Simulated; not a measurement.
# Al₂O₃: 5 runs along one coordinate

System: Al₂O₃ (R3m, 5 atoms in the cell).
Method: DFT PBE, scalar-relativistic, plane waves, PAW, PAW set soft_1, no spin polarisation.

The 5 runs differ only in the geometry, by a strain of the cell at fixed fractional positions. Against run 3, the strain is εzz = η. The structure derives from a Materials Project entry.

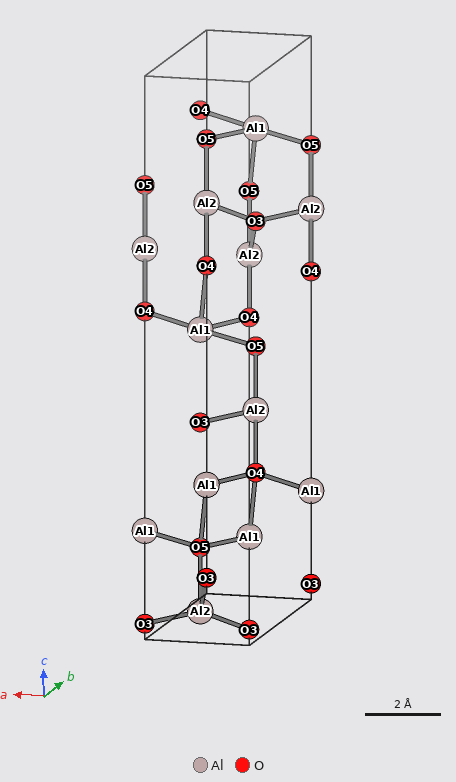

Figure 1. The structure of run 3 (ball-and-stick view of the cell 3 times as large as that of the calculation, set on its symmetry axes, seen at an oblique angle; atoms are numbered from 1 in the order of the input).

## Input of run 3
```yaml
crystal:
  lattice:
    - [1.411, 0.8146412298, 5.9907333333]
    - [-1.411, 0.8146412298, 5.9907333333]
    - [0.0, -1.6292824597, 5.9907333333]
  atoms:
    - { symbol: Al, position: [0.807029466, 0.807029466, 0.807029466] }
    - { symbol: Al, position: [0.3067749884, 0.3067749884, 0.3067749884] }
    - { symbol: O, position: [0.97183284, 0.97183284, 0.97183284] }
    - { symbol: O, position: [0.4178835505, 0.4178835505, 0.4178835505] }
    - { symbol: O, position: [0.1934781351, 0.1934781351, 0.1934781351] }
basis:
  ecutwfc: 520.0
kpoints:
  mp_grid: { grid: [9, 9, 9] }
hamiltonian:
  xc: pbe
  pseudopotentials: { kind: paw, paw: { folder: soft_1 } }
scf:
  occupations: { method: gaussian, width: 0.05 }
output:
  forces: true
  stress: true
  eigenvalues: true
```

Command:
```bash
dft run input.yaml --threads 1 --pin off --max-ram 2048MiB --backend cpu --events-out ev --progress --plain --runs-dir out
```

Lattice vectors (Å) and fractional positions of run 3:
```
   1.411000    0.814641    5.990733
  -1.411000    0.814641    5.990733
   0.000000   -1.629282    5.990733
Al  0.807029  0.807029  0.807029
Al  0.306775  0.306775  0.306775
O   0.971833  0.971833  0.971833
O   0.417884  0.417884  0.417884
O   0.193478  0.193478  0.193478
```

Run 2 differs from it as follows:
```diff
-    - [1.411, 0.8146412298, 5.9907333333]
-    - [-1.411, 0.8146412298, 5.9907333333]
-    - [0.0, -1.6292824597, 5.9907333333]
+    - [1.411, 0.8146412298, 5.8351300435]
+    - [-1.411, 0.8146412298, 5.8351300435]
+    - [0.0, -1.6292824597, 5.8351300435]
```

## Results, with one run withheld

| run | strain parameter η (%) | free energy per atom, from the lowest run given (meV) | pressure (GPa) | gap on the mesh (eV) |
| --- | --- | --- | --- | --- |
| 1 | −5.1947 | 43.09 | 54.18 | 5.77 |
| 2 | −2.5974 | ? | ? | ? |
| 3 | 0.0000 | 0.00 | 38.24 | 5.39 |
| 4 | 2.5973 | 5.03 | 31.98 | 5.16 |
| 5 | 5.1947 | 24.60 | 26.63 | 4.77 |

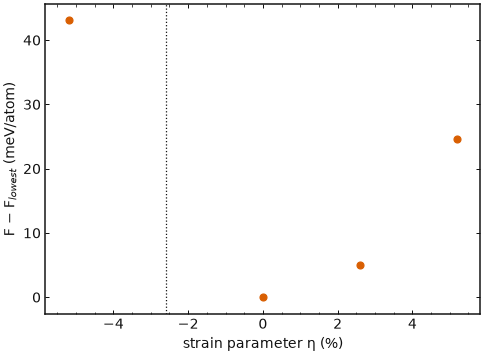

Figure 2. Free energy per atom of the runs given; the dotted line marks run 2.

What should run 2 give?

A quadratic polynomial in the coordinate, fitted to the 4 runs given, misses them by at most 0.69 meV per atom. With x = η − 0.6493, it reads F = −0.091973 − 0.13846 x + 1.2382 x² (meV per atom). At run 2 it gives 13.41 meV per atom, and the run itself gives 11.78. The fit has its minimum at η = 0.7052 %. So low a polynomial doesn't follow these energies more closely. The gap on the mesh goes, without turning, from 5.77 eV in run 1 to 4.77 eV in run 5; run 2 has 5.59 eV. These are gaps of this functional on this mesh, which can miss the band edges; they aren't the measured gap.

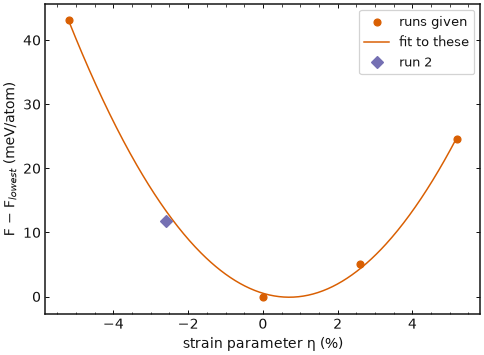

Figure 3. The fit and the withheld run.

## Output, shortened to warnings, some set-up lines, iterations and results (run 2)
```
Basis set: ecut = 520 eV, 1089 PW (Γ), FFT grids on a1−a3, a2−a3, a3, exchange–correlation on 48×48×96 points (8 copies of the dense FFT grid, shifted against one another)
Symmetry: 6 space group operations
k-points: 85 of 729 (time reversal used)
Initial density: superposition of atomic densities (chi_scale 0.1, normalization cell, long waves kept (reshape's long-wave potential 0.01 eV rms))
[...]
SCF iter   1: F=—  HF=-2786.049438 eV  |F-HF|=—  |Δ(HF+E_count)|=         —  Δρ=1.60e-1  dr2=9.05e0  ethr=3.10e-3  ⟨swp⟩=5.8  Hψ=8298  notcnv=0
SCF iter   2: F=—  HF=-2783.561586 eV  |F-HF|=—  |Δ(HF+E_count)|=    2.49e0  Δρ=7.00e-2  dr2=7.58e-1  ethr=3.10e-3  ⟨swp⟩=3.2  Hψ=4152  notcnv=0  defer=85
SCF iter   3: F=—  HF=-2783.345693 eV  |F-HF|=—  |Δ(HF+E_count)|=   2.16e-1  Δρ=2.19e-2  dr2=8.56e-2  ethr=3.10e-3  ⟨swp⟩=2.2  Hψ=2747  notcnv=0  defer=85
SCF iter   4: F=—  HF=-2783.347977 eV  |F-HF|=—  |Δ(HF+E_count)|=   2.28e-3  Δρ=2.51e-3  dr2=1.85e-3  ethr=3.56e-4  ⟨swp⟩=2.7  Hψ=2364  notcnv=0  defer=85
SCF iter   5: F=—  HF=-2783.347869 eV  |F-HF|=—  |Δ(HF+E_count)|=   1.08e-4  Δρ=4.73e-4  dr2=2.62e-5  ethr=7.72e-6  ⟨swp⟩=2.0  Hψ=2173  notcnv=0
SCF iter   6: F=—  HF=-2783.347929 eV  |F-HF|=—  |Δ(HF+E_count)|=   6.01e-5  Δρ=7.98e-5  dr2=1.39e-6  ethr=1.09e-7  ⟨swp⟩=2.0  Hψ=2301  notcnv=0
SCF iter   7: F=—  HF=-2783.347930 eV  |F-HF|=—  |Δ(HF+E_count)|=   3.05e-7  Δρ=2.55e-5  dr2=2.02e-7  ethr=4.17e-10  ⟨swp⟩=7.2  Hψ=7562  notcnv=0
SCF iter   8: F=-2783.347930 eV  HF=-2783.347930 eV  |F-HF|=1.79e-9  |Δ(HF+E_count)|=   5.46e-8  Δρ=4.80e-6  dr2=4.35e-9  ethr=4.17e-10  ⟨swp⟩=4.0  Hψ=4558  notcnv=0
SCF 1 converged in 8 iterations: F = -2783.347930 eV  dr2 = 4.35e-9
SCF converged after 8 iterations
Free energy (F): -2783.347930 eV
Harris-Foulkes:  -2783.347930 eV  (|F-HF|=1.79e-9)
Internal energy: -2783.347930 eV  (E = F + TS)
E sigma→0 (E₀):  -2783.347930 eV
Fermi energy:    11.963666 eV
--- Per-component energies (eV) ---
  E_band       = 42.958241
  E_kinetic    = 581.767866
  E_local      = -972.627042  (includes V_loc(G=0)·N_el)
  E_nonlocal   = 180.150104
  E_hartree    = 370.329270
  E_xc         = -298.625637
  E_vxc        = -343.646173  (∫ρ·V_xc dr)
  E_paw        = -1432.396402  (= ΣΔE_a)
  E_vpaw       = -143.344981  (= ΣTr[D̂ρ^β])
  E_aug_tail   = 0.000657  (compensation charges beyond the density's cutoff)
  E_ewald      = -1211.946747
  E_smearing   = -0.000000  (= −TS)
  E_closure    = 0.000000  (closes the sum)
  Σ components = -2783.347930   (vs F -2783.347930, Δ=0.00e0)
--- Forces (eV/Å), atoms counted from 1 ---
  atom   1  Al     0.00000000     0.00000000    -0.29563272
  atom   2  Al     0.00000000    -0.00000000     0.20418494
  atom   3  O      0.00000000     0.00000000    -0.06771499
  atom   4  O      0.00000000     0.00000000    -0.73725090
  atom   5  O      0.00000000    -0.00000000     0.89643076
  max |Σ_I F_I| component: 1.71e-5 eV/Å
--- Stress (GPa, compression-positive) ---
       60.510818       0.000000       0.000000
        0.000000      60.510818       0.000000
        0.000000       0.000000      15.717307
  P = ⅓ Tr σ = 45.5796 GPa (455.796 kbar)
```

Time and hardware: 5 timed runs behind this (PBE single point; inputs of 5 atoms) took 7 to 9.7 s of wall time each (median 7.3 s), on one thread of Intel Xeon Platinum 8259CL (Skylake/Cascade Lake). The hosts were shared, and the program was a development build.
